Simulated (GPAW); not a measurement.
# ZnGeP2 (I-42d): changed settings of a GW run in GPAW

A base run on ZnGeP2 (I-42d), then changed inputs.

Calculated with GPAW 26.7.0; PBE and many-body steps on it, plane waves.

The database entry behind the starting cell differs from later determinations by our own check (c about 0.5 % long), so it need not match the best structure at ambient conditions.

**1. The structure**

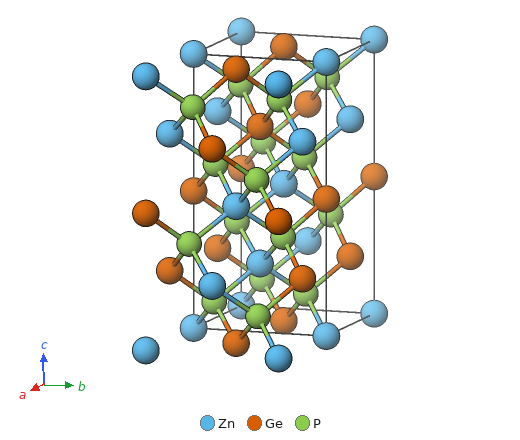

The starting structure, seen slightly off an axis (zinc blue, germanium orange, phosphorus green). 2×1×1 cells are drawn. This picture shows the conventional cell, with its axes. Bonds to atoms that aren't drawn are left out. Some periodic images of atoms are drawn too.

As a file:

```xyz
8
Lattice="-2.7300 2.7300 5.3800 2.7300 -2.7300 5.3800 2.7300 2.7300 -5.3800" Properties=species:S:1:pos:R:3 pbc="T T T"
Zn    0.0000    0.0000    0.0000
Zn    0.0000    2.7300    2.6900
Ge    0.0000    0.0000    5.3800
Ge    2.7300    0.0000    2.6900
P     1.4414    1.3650    1.3450
P     1.3650    4.0186   -1.3450
P     1.2886    1.3650    6.7250
P     1.3650   -1.2886    4.0350
```

The cell and positions come from the Crystallography Open Database and are kept as given unless a step says otherwise.

**2. Base**

This step: GPAW 26.7.0; G0W0 on PBE, plane waves, PAW.

Now the one-shot GW correction: screening in the RPA, then the self-energy of the levels asked for.

Contents of run.py:

```python
import json
import numpy as np
from gpaw.mpi import world
from gpaw.response.g0w0 import G0W0

gw = G0W0('full.gpw',
    filename='gw',
    kpts=[0, 11],
    bands=(24, 28),
    ecut=50,
    nbands=128,
    integrate_gamma='WS',
    ppa=True)
gw.calculate()
res = {mode: {k: v for k, v in r.items() if k != 'sigma_eskwn'}
       for mode, r in gw.all_results.items()}

if world.rank == 0:
    with open('result.json', 'w') as f:
        json.dump(res, f, default=lambda x: x.tolist())
```

Run with:

```bash
mpirun -n 4 gpaw python run.py
```

Numbers of over 12 decimals in the logs are rounded to 6 here.

What it wrote:

```text
Using integrator: PointIntegrator
FrequencyGridDescriptor(from 0.000+0.000j to 0.000+27.211j eV, 2 points)
Nonperiodic BCs:  [False False False]
Using integrator: PointIntegrator
FrequencyGridDescriptor(from 0.000+0.000j to 0.000+27.211j eV, 2 points)
Nonperiodic BCs:  [False False False]
  ___  _ _ _
 |   || | | |
 | | || | | |
 |__ ||_____|
 |___|

BZ k-points: Symmetries present (total): 4

  [... matrices ...]
64 k-points: 4 x 4 x 4 Monkhorst-Pack grid + [1/8,1/8,1/8]
14 k-points in the irreducible part of the Brillouin zone
       k-points in crystal coordinates                weights
   0:     0.00000000    0.00000000    0.00000000          1/64
   1:     0.25000000   -0.25000000    0.00000000          4/64
   2:     0.25000000   -0.25000000    0.25000000          4/64
   3:     0.25000000    0.00000000    0.00000000          8/64
   4:     0.25000000    0.25000000   -0.25000000          2/64
   5:     0.25000000    0.25000000    0.25000000          2/64
   6:     0.50000000    0.00000000    0.25000000          8/64
   7:     0.50000000    0.00000000    0.50000000          4/64
   8:     0.50000000    0.25000000    0.00000000          8/64
   9:     0.50000000    0.25000000    0.25000000          8/64
          ...
  13:     0.50000000    0.50000000    0.50000000          1/64

Distributing spins, k-points and bands (1 x 2 x 4) over 4 processes
Number of blocks: 1

Quasi particle states:
k-points (IBZ indices): [0, 11]
Band range: (24, 28)
  [... matrices ...]
Computational parameters:
Plane wave cut-off: 50 eV
Number of bands: 128
Coulomb cutoff: None
Broadening: 0.1 eV

fxc modes: GW
Kernel: RPA
Using Godby-Needs plasmon-pole approximation:
  Fitting energy: i*E0, E0 = 1.000 Hartree
Summing all q:

Calculating screened Coulomb potential
No Coulomb truncation
FrequencyGridDescriptor(from 0.000+0.000j to 0.000+27.211j eV, 2 points)
Removing empty qpoint cache files...

Calculating chi0 body with:
    Ground state adapter containing:
    Number of spins: 1
    Number of kpoints: 64
    Number of irreducible kpoints: 14
    Number of completely occupied states: 26
    Number of partially occupied states: 26
    Occupied states memory: 25.390625 M / cpu

    Linear response parametrization:
    q_c: [0.0, 0.0, 0.0]
    Number of frequency points: 2
    Planewave cutoff: 50.0
    Number of bands: 128
    Number of planewaves: 123
    Broadening (eta): 1e-06
    comm.size: 4
    kncomm.size: 4
    blockcomm.size: 1

    Memory estimate of potentially large arrays:
        chi0_wGG: 0.461700 M / cpu
Integrating chi0 body.

Symmetries of q_c:
    Direct symmetries (Uq -> q): 4
    Indirect symmetries (TUq -> q): 4
In total 8 allowed symmetries.

  [... matrices ...]
14 groups of equivalent kpoints. 78.125% reduction.

Integral kind: response function
Integrating chi0 head and wings.

Symmetries of q_c:
    Direct symmetries (Uq -> q): 4
    Indirect symmetries (TUq -> q): 4
In total 8 allowed symmetries.

  [... matrices ...]
14 groups of equivalent kpoints. 78.125% reduction.

Integral kind: response function wings

Calculating chi0 body with:
    Ground state adapter containing:
    Number of spins: 1
    Number of kpoints: 64
    Number of irreducible kpoints: 14
    Number of completely occupied states: 26
    Number of partially occupied states: 26
    Occupied states memory: 25.390625 M / cpu

    Linear response parametrization:
[... the further q-points ...]

Results:
f:      Occupation numbers
eps:     KS-eigenvalues [eV]
vxc:     KS vxc [eV]
exx:     Exact exchange [eV]
sigma:   Self-energies [eV]
dsigma:  Self-energy derivatives
Z:       Renormalization factors
qp:      QP-energies [eV]

k-point 0 (0): (0.000, 0.000, 0.000)                GW
band       f     eps     vxc     exx   sigma  dsigma       Z      qp
                                                                   GW
  24   1.000   5.136 -16.003 -17.754   1.683  -0.277   0.783   5.083
  25   1.000   5.193 -16.032 -17.816   1.693  -0.277   0.783   5.122
  26   0.000   6.701 -15.485 -11.218  -3.076  -0.264   0.791   7.643
  27   0.000   6.706 -11.209  -7.635  -3.271  -0.245   0.803   6.949

k-point 1 (11): (0.500, 0.500, 0.000)                GW
band       f     eps     vxc     exx   sigma  dsigma       Z      qp
                                                                   GW
  24   1.000   4.533 -15.266 -17.525   2.063  -0.285   0.778   4.381
  25   1.000   4.533 -15.266 -17.525   2.063  -0.285   0.778   4.381
  26   0.000   6.594 -14.017 -10.096  -3.036  -0.259   0.794   7.297
  27   0.000   6.594 -14.017 -10.096  -3.036  -0.259   0.794   7.297
```

Wall time 7.3 min (4 MPI ranks of Arm Neoverse V1, shared host); peak memory 3.5 GiB; 29 min of CPU time.

This step gave:

| Quantity | Value |
| --- | --- |
| G0W0 gap on the points computed | 1.828 eV |
| least direct G0W0 gap on the computed points | 1.828 eV |
| Z at the valence top | 0.7829 |
| Z at the conduction bottom | 0.8030 |
| starting gap on the mesh | 1.402 eV |
| k of the valence top | 0, 0, 0 |
| k of the conduction bottom | 0, 0, 0 |

The gap on the mesh goes from 1.40 eV to 1.83 eV, a correction of +0.43 eV.

**3. Fit frequency of the plasmon pole**

run.py, as its differences from that of step 2:

```diff
@@ -12,3 +12,4 @@
     integrate_gamma='WS',
-    ppa=True)
+    ppa=True,
+    E0=50.0)
 gw.calculate()
```

Run with:

```bash
mpirun -n 4 gpaw python run.py
```

What it wrote:

```text
Using integrator: PointIntegrator
FrequencyGridDescriptor(from 0.000+0.000j to 0.000+50.000j eV, 2 points)
Nonperiodic BCs:  [False False False]
Using integrator: PointIntegrator
FrequencyGridDescriptor(from 0.000+0.000j to 0.000+50.000j eV, 2 points)
Nonperiodic BCs:  [False False False]
  ___  _ _ _
 |   || | | |
 | | || | | |
 |__ ||_____|
 |___|

BZ k-points: Symmetries present (total): 4

  [... matrices ...]
64 k-points: 4 x 4 x 4 Monkhorst-Pack grid + [1/8,1/8,1/8]
14 k-points in the irreducible part of the Brillouin zone
       k-points in crystal coordinates                weights
   0:     0.00000000    0.00000000    0.00000000          1/64
   1:     0.25000000   -0.25000000    0.00000000          4/64
   2:     0.25000000   -0.25000000    0.25000000          4/64
[...]
9:     0.50000000    0.25000000    0.25000000          8/64
          ...
  13:     0.50000000    0.50000000    0.50000000          1/64

Distributing spins, k-points and bands (1 x 2 x 4) over 4 processes
Number of blocks: 1

Quasi particle states:
k-points (IBZ indices): [0, 11]
Band range: (24, 28)
  [... matrices ...]
Computational parameters:
Plane wave cut-off: 50 eV
Number of bands: 128
Coulomb cutoff: None
Broadening: 0.1 eV

fxc modes: GW
Kernel: RPA
Using Godby-Needs plasmon-pole approximation:
  Fitting energy: i*E0, E0 = 1.837 Hartree
Summing all q:

Calculating screened Coulomb potential
No Coulomb truncation
FrequencyGridDescriptor(from 0.000+0.000j to 0.000+50.000j eV, 2 points)
Removing empty qpoint cache files...

Calculating chi0 body with:
    Ground state adapter containing:
    Number of spins: 1
    Number of kpoints: 64
    Number of irreducible kpoints: 14
    Number of completely occupied states: 26
    Number of partially occupied states: 26
[...]
Number of frequency points: 2
    Planewave cutoff: 50.0
    Number of bands: 128
    Number of planewaves: 123
    Broadening (eta): 1e-06
    comm.size: 4
    kncomm.size: 4
    blockcomm.size: 1

    Memory estimate of potentially large arrays:
        chi0_wGG: 0.461700 M / cpu
Integrating chi0 body.

Symmetries of q_c:
    Direct symmetries (Uq -> q): 4
    Indirect symmetries (TUq -> q): 4
In total 8 allowed symmetries.

  [... matrices ...]
14 groups of equivalent kpoints. 78.125% reduction.

Integral kind: response function
Integrating chi0 head and wings.

Symmetries of q_c:
    Direct symmetries (Uq -> q): 4
    Indirect symmetries (TUq -> q): 4
In total 8 allowed symmetries.

  [... matrices ...]
14 groups of equivalent kpoints. 78.125% reduction.

Integral kind: response function wings

Calculating chi0 body with:
    Ground state adapter containing:
    Number of spins: 1
    Number of kpoints: 64
    Number of irreducible kpoints: 14
    Number of completely occupied states: 26
    Number of partially occupied states: 26
    Occupied states memory: 25.390625 M / cpu

    Linear response parametrization:
[... the further q-points ...]

Results:
f:      Occupation numbers
eps:     KS-eigenvalues [eV]
vxc:     KS vxc [eV]
exx:     Exact exchange [eV]
sigma:   Self-energies [eV]
dsigma:  Self-energy derivatives
Z:       Renormalization factors
qp:      QP-energies [eV]

k-point 0 (0): (0.000, 0.000, 0.000)                GW
band       f     eps     vxc     exx   sigma  dsigma       Z      qp
                                                                   GW
  24   1.000   5.136 -16.003 -17.754   1.668  -0.270   0.787   5.070
  25   1.000   5.193 -16.032 -17.816   1.677  -0.270   0.787   5.109
  26   0.000   6.701 -15.485 -11.218  -3.101  -0.257   0.795   7.628
[...]
k-point 1 (11): (0.500, 0.500, 0.000)                GW
band       f     eps     vxc     exx   sigma  dsigma       Z      qp
                                                                   GW
[...]
26   0.000   6.594 -14.017 -10.096  -3.063  -0.252   0.799   7.280
  27   0.000   6.594 -14.017 -10.096  -3.063  -0.252   0.799   7.280
```

Wall time 7.4 min (4 MPI ranks); peak memory 3.5 GiB; 30 min of CPU time.

This step gave:

```yaml
g0w0_gap_on_the_points_computed: 1.818 eV
least_direct_g0w0_gap_on_the_computed_points: 1.818 eV
z_at_the_valence_top: 0.7872
z_at_the_conduction_bottom: 0.8073
starting_gap_on_the_mesh: 1.402 eV
k_of_the_valence_top: 0, 0, 0
k_of_the_conduction_bottom: 0, 0, 0
```

Against G0W0 in GPAW (4×4×4 mesh, 128 bands, screening to 50 eV, Godby-Needs plasmon pole), the gap moves by −0.009 eV.

**4. Low response cutoff**

run.py, as its differences from that of step 3:

```diff
@@ -9,7 +9,6 @@
     bands=(24, 28),
-    ecut=50,
+    ecut=20,
     nbands=128,
     integrate_gamma='WS',
-    ppa=True,
-    E0=50.0)
+    ppa=True)
 gw.calculate()
```

Run with:

```bash
mpirun -n 4 gpaw python run.py
```

What it wrote:

```text
Using integrator: PointIntegrator
FrequencyGridDescriptor(from 0.000+0.000j to 0.000+27.211j eV, 2 points)
Nonperiodic BCs:  [False False False]
Using integrator: PointIntegrator
FrequencyGridDescriptor(from 0.000+0.000j to 0.000+27.211j eV, 2 points)
Nonperiodic BCs:  [False False False]
  ___  _ _ _
 |   || | | |
 | | || | | |
 |__ ||_____|
 |___|

BZ k-points: Symmetries present (total): 4

  [... matrices ...]
64 k-points: 4 x 4 x 4 Monkhorst-Pack grid + [1/8,1/8,1/8]
14 k-points in the irreducible part of the Brillouin zone
       k-points in crystal coordinates                weights
   0:     0.00000000    0.00000000    0.00000000          1/64
   1:     0.25000000   -0.25000000    0.00000000          4/64
   2:     0.25000000   -0.25000000    0.25000000          4/64
[...]
9:     0.50000000    0.25000000    0.25000000          8/64
          ...
  13:     0.50000000    0.50000000    0.50000000          1/64

Distributing spins, k-points and bands (1 x 2 x 4) over 4 processes
Number of blocks: 1

Quasi particle states:
k-points (IBZ indices): [0, 11]
Band range: (24, 28)
  [... matrices ...]
Computational parameters:
Plane wave cut-off: 20 eV
Number of bands: 128
Coulomb cutoff: None
Broadening: 0.1 eV

fxc modes: GW
Kernel: RPA
Using Godby-Needs plasmon-pole approximation:
  Fitting energy: i*E0, E0 = 1.000 Hartree
Summing all q:

Calculating screened Coulomb potential
No Coulomb truncation
FrequencyGridDescriptor(from 0.000+0.000j to 0.000+27.211j eV, 2 points)
Removing empty qpoint cache files...

Calculating chi0 body with:
    Ground state adapter containing:
    Number of spins: 1
    Number of kpoints: 64
    Number of irreducible kpoints: 14
    Number of completely occupied states: 26
    Number of partially occupied states: 26
[...]
Number of frequency points: 2
    Planewave cutoff: 20.0
    Number of bands: 128
    Number of planewaves: 31
    Broadening (eta): 1e-06
    comm.size: 4
    kncomm.size: 4
    blockcomm.size: 1

    Memory estimate of potentially large arrays:
        chi0_wGG: 0.029327 M / cpu
Integrating chi0 body.

Symmetries of q_c:
    Direct symmetries (Uq -> q): 4
    Indirect symmetries (TUq -> q): 4
In total 8 allowed symmetries.

  [... matrices ...]
14 groups of equivalent kpoints. 78.125% reduction.

Integral kind: response function
Integrating chi0 head and wings.

Symmetries of q_c:
    Direct symmetries (Uq -> q): 4
    Indirect symmetries (TUq -> q): 4
In total 8 allowed symmetries.

  [... matrices ...]
14 groups of equivalent kpoints. 78.125% reduction.

Integral kind: response function wings

Calculating chi0 body with:
    Ground state adapter containing:
    Number of spins: 1
    Number of kpoints: 64
    Number of irreducible kpoints: 14
    Number of completely occupied states: 26
    Number of partially occupied states: 26
    Occupied states memory: 25.390625 M / cpu

    Linear response parametrization:
[... the further q-points ...]

Results:
f:      Occupation numbers
eps:     KS-eigenvalues [eV]
vxc:     KS vxc [eV]
exx:     Exact exchange [eV]
sigma:   Self-energies [eV]
dsigma:  Self-energy derivatives
Z:       Renormalization factors
qp:      QP-energies [eV]

k-point 0 (0): (0.000, 0.000, 0.000)                GW
band       f     eps     vxc     exx   sigma  dsigma       Z      qp
                                                                   GW
  24   1.000   5.136 -16.003 -17.754   1.871  -0.252   0.799   5.232
  25   1.000   5.193 -16.032 -17.816   1.872  -0.252   0.799   5.263
  26   0.000   6.701 -15.485 -11.218  -2.990  -0.241   0.806   7.729
[...]
k-point 1 (11): (0.500, 0.500, 0.000)                GW
band       f     eps     vxc     exx   sigma  dsigma       Z      qp
                                                                   GW
[...]
26   0.000   6.594 -14.017 -10.096  -2.986  -0.242   0.805   7.348
  27   0.000   6.594 -14.017 -10.096  -2.986  -0.242   0.805   7.348
```

Wall time 7.1 min (4 MPI ranks); peak memory 3.4 GiB.

This step gave:

```yaml
g0w0_gap_on_the_points_computed: 1.634 eV
least_direct_g0w0_gap_on_the_computed_points: 1.634 eV
z_at_the_valence_top: 0.7986
z_at_the_conduction_bottom: 0.8081
starting_gap_on_the_mesh: 1.402 eV
k_of_the_valence_top: 0, 0, 0
k_of_the_conduction_bottom: 0, 0, 0
```

(Part 1 of 2 ends here.)

[Paths, hosts, dates, memory and timing lines, banners, echoed tables and standing remarks are left out of the program output.]

[Logs are printed without paths, hosts, clocks, repeated set-up lines and the standing remarks that a program may print on its own settings, such as how far it seeks lower states.]

[Runs of the session that timed out or met a known fault of the program may be left out.]

[Hosts, paths, dates, database ids (printed as entryN), source tags and the programs' standing remarks are cut or masked in the printed files.]
